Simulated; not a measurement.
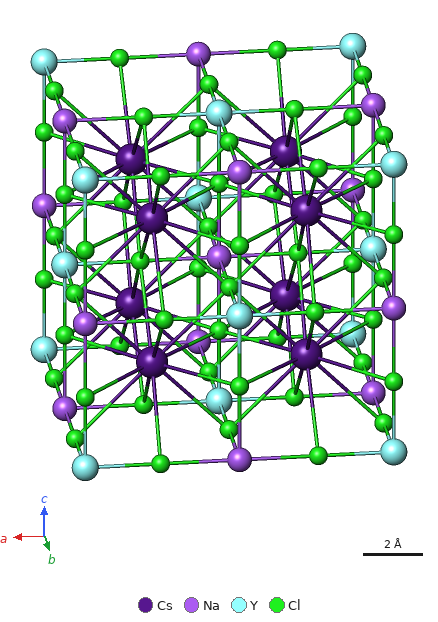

**Figure 1.** The structure as given in the input (ball-and-stick view of the cell 4 times as large as that of the calculation, set on its symmetry axes, seen at an oblique angle).

Run report: Cs$_{2}$NaYCl$_{6}$, single-point calculation

System: Cs$_{2}$NaYCl$_{6}$ (Fm-3m, 10 atoms in the cell).
Method: DFT PBEsol, scalar-relativistic, plane waves, PAW, no spin polarisation.

The structure derives from a Materials Project entry. It belongs to a series of runs on one base structure; here: band edges sought over the zone.

### Input
```yaml
crystal:
  lattice:
    - [0.0, 5.3301969509, 5.3301969509]
    - [5.3301969509, 0.0, 5.3301969509]
    - [5.3301969509, 5.3301969509, 0.0]
  atoms:
    - { symbol: Cs, position: [0.75, 0.75, 0.75] }
    - { symbol: Cs, position: [0.25, 0.25, 0.25] }
    - { symbol: Na, position: [0.5, 0.5, 0.5] }
    - { symbol: "Y", position: [0.0, 0.0, 0.0] }
    - { symbol: Cl, position: [0.7557170446, 0.2442829554, 0.2442829554] }
    - { symbol: Cl, position: [0.2442829554, 0.2442829554, 0.7557170446] }
    - { symbol: Cl, position: [0.2442829554, 0.7557170446, 0.7557170446] }
    - { symbol: Cl, position: [0.2442829554, 0.7557170446, 0.2442829554] }
    - { symbol: Cl, position: [0.7557170446, 0.2442829554, 0.7557170446] }
    - { symbol: Cl, position: [0.7557170446, 0.7557170446, 0.2442829554] }
basis:
  ecutwfc: 420
  xc_grid: 2
kpoints:
  mp_grid: { grid: [4, 4, 4] }
  band_path: { path: [VBM, CBM], npoints: 2 }
hamiltonian:
  xc: pbesol
scf:
  occupations: { method: gaussian, width: 0.02 }
output:
  forces: true
  stress: true
  eigenvalues: true
```

Launch command:
```bash
dft run input.yaml --threads 8 --pin off --max-ram 14336MiB --backend cpu --events-out ev --progress --plain --runs-dir out
```

### What the program printed
```
Engine: dft, aarch64-unknown-linux-gnu
Pseudopotentials: kind: paw
Pseudopotential: Cs, paw, valence charge 9, recommended cutoff 420 eV (normal), Cs.paw
Pseudopotential: Na, paw, valence charge 9, recommended cutoff 420 eV (normal), Na.paw
Pseudopotential: Y, paw, valence charge 11, recommended cutoff 420 eV (normal), Y.paw
Pseudopotential: Cl, paw, valence charge 7, recommended cutoff 420 eV (normal), Cl.paw
Functional definition: PBEsol
  exchange = pbesol_x
  correlation = pbesol_c
Crystal: 10 atoms, lattice volume = 302.872 Å³
Basis set: ecut = 420 eV, 5961 PW (Γ), exchange–correlation on 108×108×108 points (8 copies of the dense FFT grid, shifted against one another)
Bands: 50, of which v1, the nominal top of the filled ones, is band 40 counted from 1 (39 counted from 0)
Symmetry: 48 space group operations
Space group: Fm-3m (ITA 225), of the structure as read, at distance tolerance 6.7e-5 Å
k-points: 8 of 64
Non-local potential: Cs, projectors of the file, l = 0: 3, l = 1: 2, l = 2: 2, l = 3: 2
Non-local potential: Na, projectors of the file, l = 0: 3, l = 1: 2, l = 2: 1
Non-local potential: Y, projectors of the file, l = 0: 3, l = 1: 2, l = 2: 2, l = 3: 1
Non-local potential: Cl, projectors of the file, l = 0: 2, l = 1: 2, l = 2: 2
PAW form: soft (Blöchl's): semilocal exchange-correlation on the pseudo side does not see the compensation charge
PAW frozen core: Cs, regenerated for the run's functional, and the local potential with it (the file was generated under x = pbe(κ = 0.804, μ = 0.2195149727645171), c = pbe(β = 0.06672455060314922))
PAW frozen core: Na, regenerated for the run's functional, and the local potential with it (the file was generated under x = pbe(κ = 0.804, μ = 0.2195149727645171), c = pbe(β = 0.06672455060314922))
PAW frozen core: Y, regenerated for the run's functional, and the local potential with it (the file was generated under x = pbe(κ = 0.804, μ = 0.2195149727645171), c = pbe(β = 0.06672455060314922))
PAW frozen core: Cl, regenerated for the run's functional, and the local potential with it (the file was generated under x = pbe(κ = 0.804, μ = 0.2195149727645171), c = pbe(β = 0.06672455060314922))
PAW one-centre angular grid: Cs, 194 points (default); XC on 64 Gauss nodes
PAW one-centre angular grid: Na, 110 points (default); XC on 64 Gauss nodes
PAW one-centre angular grid: Y, 590 points (default); XC on 64 Gauss nodes
PAW one-centre angular grid: Cl, 110 points (default); XC on 64 Gauss nodes
Initial density: superposition of atomic densities (neutral atoms: chi_scale 0, normalization atom), corrected by the library's trained network
Initial wavefunctions: pseudopotential atomic-orbital guess
Functional: x = pbesol(κ = 0.804, μ = 0.12345679012345678), c = pbesol(β = 0.046)
SCF iter   1: F=—  HF=-22828.915032 eV  |F-HF|=—  |Δ(HF+E_count)|=         —  Δρ=3.49e-3  dr2=5.86e-2  ethr=1.77e-3  ⟨swp⟩=8.8  Hψ=1997  notcnv=0  defer=2
preconditioner: auto → Resta (q_TF=auto, 2.185 Å⁻¹)  ε∞=3.3  [insulator: Δε(μ)=4.922 eV  Ē_g=10.937 eV  σ=0.020 eV  W_gap=1.00  n_scr=58 (ndim 8)  ℏωp=16.5 eV  f_vac=0.030  D(μ)=0.00/eV (n_scr^D=0)  ε∞_Penn≈3.3]
SCF iter   2: F=—  HF=-22828.898946 eV  |F-HF|=—  |Δ(HF+E_count)|=   1.61e-2  Δρ=1.19e-3  dr2=5.35e-3  ethr=7.32e-5  ⟨swp⟩=2.8  Hψ=656  notcnv=0  defer=47
SCF iter   3: F=—  HF=-22828.898270 eV  |F-HF|=—  |Δ(HF+E_count)|=   6.76e-4  Δρ=4.25e-4  dr2=4.84e-4  ethr=6.69e-6  ⟨swp⟩=2.0  Hψ=590  notcnv=0  defer=47
SCF iter   4: F=—  HF=-22828.898454 eV  |F-HF|=—  |Δ(HF+E_count)|=   1.84e-4  Δρ=6.66e-5  dr2=1.99e-5  ethr=6.05e-7  ⟨swp⟩=2.5  Hψ=670  notcnv=0  defer=47
SCF iter   5: F=—  HF=-22828.898345 eV  |F-HF|=—  |Δ(HF+E_count)|=   1.09e-4  Δρ=2.09e-5  dr2=1.35e-6  ethr=2.49e-8  ⟨swp⟩=2.0  Hψ=673  notcnv=0  defer=47
SCF iter   6: F=—  HF=-22828.898348 eV  |F-HF|=—  |Δ(HF+E_count)|=   2.72e-6  Δρ=6.06e-6  dr2=1.35e-7  ethr=1.25e-10  ⟨swp⟩=12.1  Hψ=2127  notcnv=0
SCF iter   7: F=-22828.898348 eV  HF=-22828.898348 eV  |F-HF|=8.35e-9  |Δ(HF+E_count)|=   2.12e-7  Δρ=1.89e-6  dr2=1.53e-8  ethr=1.25e-10  ⟨swp⟩=5.0  Hψ=1415  notcnv=0
SCF 1 converged in 7 iterations: F = -22828.898348 eV  dr2 = 1.53e-8
  greatest PAW one-centre occupation: 0.999 electrons in one spin orbital (limit 2), on the Na atom at site 2 (counted from 0), in its partial waves of l = 0
NSCF: frozen V_eff on 16 k-points
NSCF: frozen V_eff on 16 k-points
NSCF: frozen V_eff on 16 k-points
NSCF: frozen V_eff on 9 k-points
NSCF: frozen V_eff on 2 k-points
NSCF: frozen V_eff on 2 k-points
NSCF: frozen V_eff on 2 k-points
NSCF: frozen V_eff on 3 k-points
SCF converged after 7 iterations
Free energy (F): -22828.898348 eV
Harris-Foulkes:  -22828.898348 eV  (|F-HF|=8.35e-9)
Internal energy: -22828.898348 eV  (E = F + TS)
E sigma→0 (E₀):  -22828.898348 eV
Fermi energy:    4.679781 eV
--- Per-component energies (eV) ---
  E_band       = -584.852843
  E_kinetic    = 1678.547079
  E_local      = -4306.384551  (includes V_loc(G=0)·N_el)
  E_nonlocal   = 402.851527
  E_hartree    = 1496.673644
  E_xc         = -1194.486167
  E_vxc        = -1232.389305  (∫ρ·V_xc dr)
  E_paw        = -16844.780478  (= ΣΔE_a)
  E_vpaw       = -120.829413  (= ΣTr[D̂ρ^β])
  E_aug_tail   = 0.000541  (compensation charges beyond the density's cutoff)
  E_ewald      = -4062.282323
  E_core_change = 0.962379  (= ΣΔE_core)
  E_smearing   = -0.000000  (= −TS)
  E_closure    = -0.000000  (closes the sum)
  Σ components = -22828.898348   (vs F -22828.898348, Δ=0.00e0)
--- Forces (eV/Å), atoms counted from 1 ---
  atom   1  Cs     0.00000000    -0.00000000     0.00000000
  atom   2  Cs     0.00000000    -0.00000000     0.00000000
  atom   3  Na     0.00000000    -0.00000000    -0.00000000
  atom   4  Y      0.00000000    -0.00000000     0.00000000
  atom   5  Cl     0.00062438    -0.00000000     0.00000000
  atom   6  Cl    -0.00000000     0.00000000     0.00062438
  atom   7  Cl    -0.00062438     0.00000000    -0.00000000
  atom   8  Cl     0.00000000     0.00062438    -0.00000000
  atom   9  Cl    -0.00000000    -0.00062438     0.00000000
  atom  10  Cl    -0.00000000     0.00000000    -0.00062438
  max |Σ_I F_I| component: 3.29e-18 eV/Å
--- Stress (GPa, compression-positive) ---
       -0.012381       0.000000       0.000000
        0.000000      -0.012381       0.000000
       -0.000000      -0.000000      -0.012381
  P = ⅓ Tr σ = -0.0124 GPa (-0.124 kbar)
--- Band table (eV; the first three rows and the last of 8) ---
  k-point 0: bands = ["-46.5398", "-38.0664", "-18.6358", "-18.6358", "-18.6358", "-18.2026", "-18.2026", "-18.2026", "-16.7235", "-16.7095", "-10.7576", "-10.3836", "-10.3836", "-10.2928", "-10.2928", "-10.2928", "-3.6858", "-3.6858", "-3.6858", "-3.5591", "-3.5591", "-3.5591", "-0.6188", "0.6203", "0.6203", "0.6203", "0.6370", "0.6370", "0.6975", "0.6975", "0.6975", "1.5886", "1.5886", "1.5886", "1.9502", "1.9502", "1.9502", "2.1625", "2.1625", "2.1625", "7.1971", "7.1971", "7.1971", "7.5759", "8.4865", "8.4865", "8.9849", "8.9849", "8.9849", "9.6322"]
  k-point 1: bands = ["-46.5398", "-38.0664", "-18.6358", "-18.6357", "-18.6357", "-18.2029", "-18.2026", "-18.2026", "-16.7208", "-16.7111", "-10.7159", "-10.4095", "-10.4095", "-10.3534", "-10.2677", "-10.2677", "-3.6504", "-3.6504", "-3.6039", "-3.5597", "-3.5597", "-3.5180", "-0.4301", "0.4166", "0.4166", "0.4302", "0.6305", "0.7476", "0.7476", "0.9040", "0.9040", "1.4412", "1.4412", "1.5519", "1.6600", "1.9041", "1.9041", "2.0216", "2.0216", "2.0761", "7.3089", "7.3485", "7.3485", "8.1495", "8.8927", "8.8927", "9.2088", "9.2968", "9.2968", "9.9678"]
  k-point 2: bands = ["-46.5398", "-38.0664", "-18.6357", "-18.6357", "-18.6357", "-18.2032", "-18.2027", "-18.2027", "-16.7157", "-16.7152", "-10.6533", "-10.4348", "-10.4284", "-10.4284", "-10.2497", "-10.2497", "-3.5918", "-3.5918", "-3.5831", "-3.5831", "-3.4987", "-3.4947", "-0.1589", "0.2146", "0.3398", "0.3398", "0.6466", "0.8354", "0.8354", "1.0370", "1.0370", "1.0383", "1.2870", "1.2870", "1.7927", "1.8583", "1.8583", "1.8672", "1.8672", "1.9286", "7.4089", "7.4809", "7.4809", "9.0711", "9.0850", "9.5855", "9.5855", "9.5990", "9.5990", "9.8601"]
  k-point 7: bands = ["-46.5398", "-38.0664", "-18.6358", "-18.6358", "-18.6357", "-18.2028", "-18.2028", "-18.2028", "-16.7151", "-16.7151", "-10.6328", "-10.5360", "-10.4083", "-10.3000", "-10.3000", "-10.2792", "-3.5541", "-3.5541", "-3.5525", "-3.5459", "-3.5045", "-3.4989", "-0.0940", "0.0173", "0.4773", "0.5173", "0.5173", "0.8133", "0.8133", "0.9306", "0.9532", "1.3652", "1.3652", "1.5172", "1.5308", "1.5446", "1.5446", "1.6501", "1.9355", "1.9355", "7.5205", "7.5205", "7.7638", "8.7958", "9.6854", "9.8080", "9.8080", "9.9777", "10.0535", "10.0535"]
```

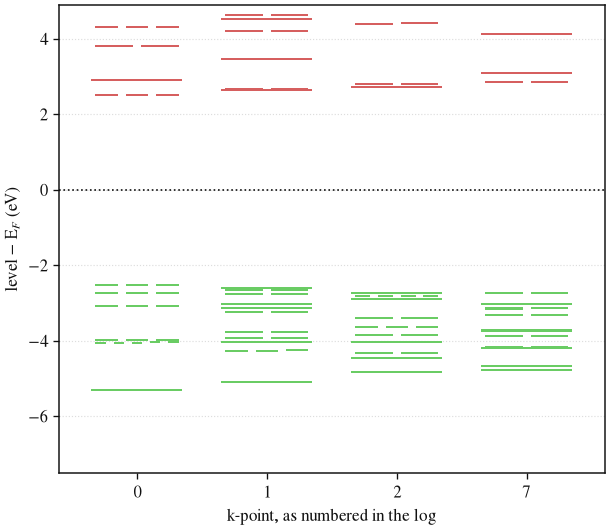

**Figure 2.** Kohn–Sham levels near the Fermi level (dotted) at the few k-points that the log prints; levels within 0.02 eV of each other stand side by side. Among these points the highest filled and lowest empty levels are 5.03 eV apart, which is the gap on the mesh.

### Key numbers

| quantity | value |
| --- | --- |
| outcome | converged |
| space group (tolerance 0.01 Å) | Fm-3m (225) |
| electrons treated | 80 |
| free energy | −22828.8983 eV |
| Fermi energy | 4.680 eV |
| gap on the k-point mesh | 5.03 eV |
| gap on the band path | 5.03 eV |
| pressure | −0.01 GPa |
| largest force (length of the vector) | 0.001 eV/Å |
| hardware | 8 threads of Arm Neoverse V1, 24 GiB of memory available, shared host |
| wall time | 5.6 s (CPU time 38 s) |
| peak memory | 0.98 GiB |
